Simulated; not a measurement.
# AlCo: 7 runs along one coordinate

System: AlCo (Pm-3m, 2 atoms in the cell).
Method: Kohn-Sham DFT of a periodic cell, PBEsol, all-electron LAPW, scalar-relativistic, spin-polarised.

The 7 runs differ only in the geometry, by an even scaling of the cell at fixed fractional positions. The structure derives from a Materials Project entry.

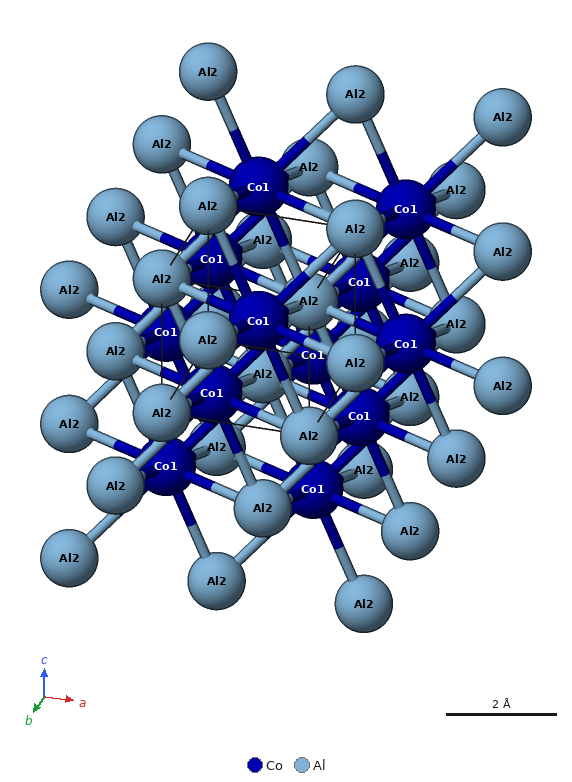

Figure 1. The structure of run 4 (ball-and-stick view of the cell of the calculation, repeated 2 × 3 × 2, seen at an oblique angle; atoms are numbered from 1 in the order of the input).

### Input of run 4
```yaml
crystal:
  lattice:
    - [2.81940321, 0.0, 0.0]
    - [0.0, 2.81940321, 0.0]
    - [0.0, 0.0, 2.81940321]
  atoms:
    - { symbol: Co, position: [0.5, 0.5, 0.5], spin: 2.0 }
    - { symbol: Al, position: [0.0, 0.0, 0.0] }
kpoints:
  mp_grid: { grid: [9, 9, 9] }
scf:
  occupations: { method: fermi_dirac, width: 0.05 }
hamiltonian:
  xc: pbesol
  pseudopotentials: { kind: all_electron, lapw: { basis_error: 0.0005 } }
magnetization:
  spin_polarized: true
output:
  forces: true
  stress: true
  eigenvalues: true
```

Command:
```bash
dft run input.yaml --threads 2 --pin off --max-ram 6144MiB --backend cpu --events-out ev --progress --plain --runs-dir out
```

Run 2 differs from it as follows:
```diff
-    - [2.81940321, 0.0, 0.0]
-    - [0.0, 2.81940321, 0.0]
-    - [0.0, 0.0, 2.81940321]
+    - [2.7812984956, 0.0, 0.0]
+    - [0.0, 2.7812984956, 0.0]
+    - [0.0, 0.0, 2.7812984956]
```

### Results, with one run withheld

```tsv
run	volume per atom (Å³)	free energy per atom, from the lowest run given (meV)	pressure (GPa)
1	10.533	29.85	14.38
2	10.758	?	?
3	10.982	3.63	4.70
4	11.206	0.00	0.57
5	11.430	1.84	−3.14
6	11.654	8.62	−6.49
7	11.878	19.85	−9.50
```

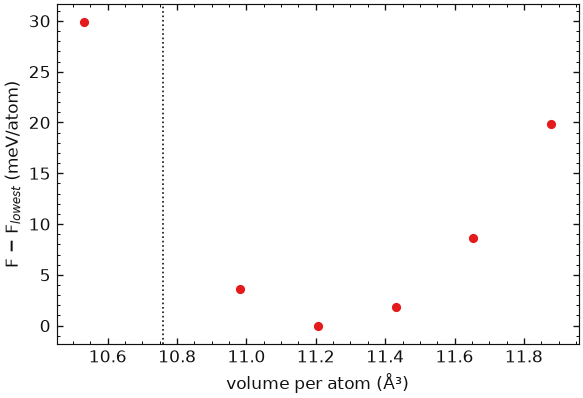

Figure 2. Free energy per atom of the runs given; the dotted line marks run 2.

Fit the runs given and predict run 2.

A cubic polynomial in V^(−2/3) (the Birch–Murnaghan form), fitted to the 6 runs given, misses them by under 0.01 meV per atom. With x = V^(−2/3) − 0.19899 Å⁻², it reads F = −0.021542 − 240.29 x + 3.8372e+05 x² + 1.6977e+05 x³ (meV per atom). At run 2 it gives 13.33 meV per atom, and the run itself gives 13.36. The slope of the fit gives a pressure −dF/dV of 9.26 GPa there, and the run prints 9.28 GPa. The fit has its minimum at 11.239 Å³ per atom, where V d²F/dV² gives 193 GPa: the bulk modulus at this level, since symmetry fixes the shape and the positions.

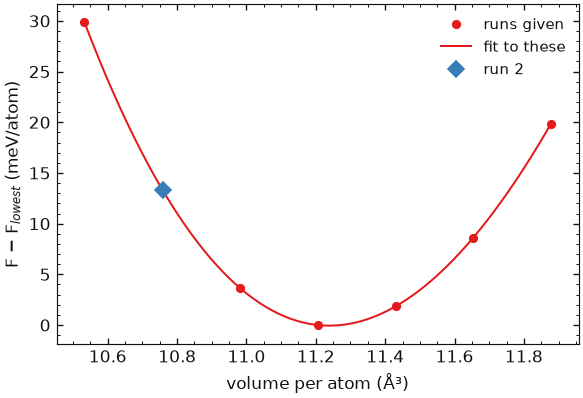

Figure 3. The fit and the withheld run.

### Output, shortened to warnings, some set-up lines, iterations and results (run 2)
```
WARN: the starting moments were not kept: the SCF closed with an absolute magnetisation of 1.7e-6 μB, where they sum to 2 μB in size (1 site). That is at most 0.1 of that sum. Measured as dr2_m measures the in/out step, that magnetisation stands 1.8e-13 eV from none, at or under the dr2_threshold of 1.0e-7 eV: it is no larger than a step whose dr2_m would equal this threshold. The system may hold …
Basis set: ecut = 301.77312266930045 eV, 251 PW (Γ), exchange–correlation at level 2
Symmetry: 48 space group operations
k-points: 35 of 729
Initial density: superposition of atomic densities (chi_scale 0.1, normalization cell)
[...]
SCF iter   1: F=—  HF=-44480.656182 eV  |F-HF|=—  |Δ(HF+E_count)|=         —  Δρ=7.02e-2 (↑5.12e-2 ↓7.02e-2)  dr2=3.77e-1  dr2_m=6.85e-1  M=0.188 μB ∫|m|=0.357 μB  β_m=0.30  …
SCF iter   2: F=—  HF=-44480.470001 eV  |F-HF|=—  |Δ(HF+E_count)|=   1.86e-1  Δρ=5.20e-2 (↑3.92e-2 ↓5.20e-2)  dr2=2.04e-1  dr2_m=3.87e-1  M=0.108 μB ∫|m|=0.265 μB  β_m=0.65  …
SCF iter   3: F=—  HF=-44480.645584 eV  |F-HF|=—  |Δ(HF+E_count)|=   1.76e-1  Δρ=1.60e-2 (↑1.60e-2 ↓1.34e-2)  dr2=2.36e-1  dr2_m=2.02e-3  M=0.004 μB ∫|m|=0.042 μB  β_m=0.46  …
SCF iter   4: F=—  HF=-44480.217993 eV  |F-HF|=—  |Δ(HF+E_count)|=   4.28e-1  Δρ=4.40e-3 (↑3.61e-3 ↓4.40e-3)  dr2=9.95e-4  dr2_m=2.55e-3  M=0.007 μB ∫|m|=0.045 μB  β_m=0.57  …
SCF iter   5: F=—  HF=-44480.221190 eV  |F-HF|=—  |Δ(HF+E_count)|=         —  Δρ=1.19e-3 (↑1.19e-3 ↓7.83e-4)  dr2=2.19e-4  dr2_m=6.89e-5  M=0.008 μB ∫|m|=0.036 μB  β_m=0.79  …
SCF iter   6: F=—  HF=-44480.222872 eV  |F-HF|=—  |Δ(HF+E_count)|=   1.68e-3  Δρ=1.98e-4 (↑1.98e-4 ↓1.32e-4)  dr2=8.20e-7  dr2_m=5.18e-6  M=0.002 μB ∫|m|=0.010 μB  β_m=0.84  …
SCF iter   7: F=—  HF=-44480.222903 eV  |F-HF|=—  |Δ(HF+E_count)|=   3.13e-5  Δρ=6.85e-5 (↑5.33e-5 ↓6.85e-5)  dr2=3.62e-8  dr2_m=7.25e-7  M=0.001 μB ∫|m|=0.003 μB  β_m=0.92  …
SCF iter   8: F=—  HF=-44480.222906 eV  |F-HF|=—  |Δ(HF+E_count)|=   2.93e-6  Δρ=1.51e-5 (↑8.03e-6 ↓1.51e-5)  dr2=1.34e-7  dr2_m=5.15e-9  M=0.000 μB ∫|m|=0.000 μB  β_m=0.90  …
SCF iter   9: F=—  HF=-44480.222906 eV  |F-HF|=—  |Δ(HF+E_count)|=   3.42e-8  Δρ=1.66e-6 (↑7.97e-7 ↓1.66e-6)  dr2=3.83e-10  dr2_m=1.86e-10  M=0.000 μB ∫|m|=0.000 μB  β_m=0.89 …
SCF iter  10: F=—  HF=-44480.222906 eV  |F-HF|=—  |Δ(HF+E_count)|=   2.12e-9  Δρ=1.69e-7 (↑1.69e-7 ↓1.68e-7)  dr2=3.97e-12  dr2_m=4.79e-12  M=0.000 μB ∫|m|=0.000 μB  β_m=0.83 …
SCF iter  11: F=-44480.222906 eV  HF=-44480.222906 eV  |F-HF|=1.46e-11  |Δ(HF+E_count)|=  1.96e-10  Δρ=6.82e-8 (↑6.82e-8 ↓6.21e-8)  dr2=4.87e-13  dr2_m=7.46e-13  M=0.000 μB …
SCF 1 converged in 11 iterations: F = -44480.222906 eV  dr2 = 4.87e-13
WARN: the starting moments were not kept: the SCF closed with an absolute magnetisation of 1.7e-6 μB, where they sum to 2 μB in size (1 site). That is at most 0.1 of that sum. Measured as dr2_m measures the in/out step, that magnetisation stands 1.8e-13 eV from none, at or under the dr2_threshold …
SCF converged after 11 iterations
Magnetization: 0.0000 μB (14.0000 up, 14.0000 down)
Absolute magnetization: 0.0000 μB (∫|ρ↑−ρ↓|)
Spin contamination: 0.0000 ħ² per cell (⟨S²⟩ above its minimum at these occupations)
Per-site moments (μB) at R_I (Å): [(8.230587074109508e-7, 1.2967020757987957), (1.690592421610404e-7, 1.1119730410061892)]
Free energy (F): -44480.222906 eV
Harris-Foulkes:  -44480.222906 eV  (|F-HF|=1.46e-11)
Internal energy: -44480.219042 eV  (E = F + TS)
E sigma→0 (E₀):  -44480.220974 eV
Entropy (-TS):   -0.003864 eV (-1.932 meV/atom)
Fermi energy:    17.287624 eV
--- Per-component energies (eV) ---
  E_band       = -677.683923
  E_kinetic    = 45054.756096
  E_xc         = -2088.470524
  E_electrostatic = -87446.504615  (all electrons and nuclei)
  E_smearing   = -0.003864  (= −TS)
  E_closure    = 0.000000  (closes the sum)
  E_atoms      = -44465.928208  (free atoms, spherical and without spin; not in F)
[...]
```

The program warns: some starting moments were not kept.

Cost: 7 timed runs behind this (PBEsol single point; inputs of 2 atoms) took 8 to 8.4 s of wall time each (median 8.2 s), on 2 threads of Arm Neoverse V2. The hosts were shared, and the program was a development build.
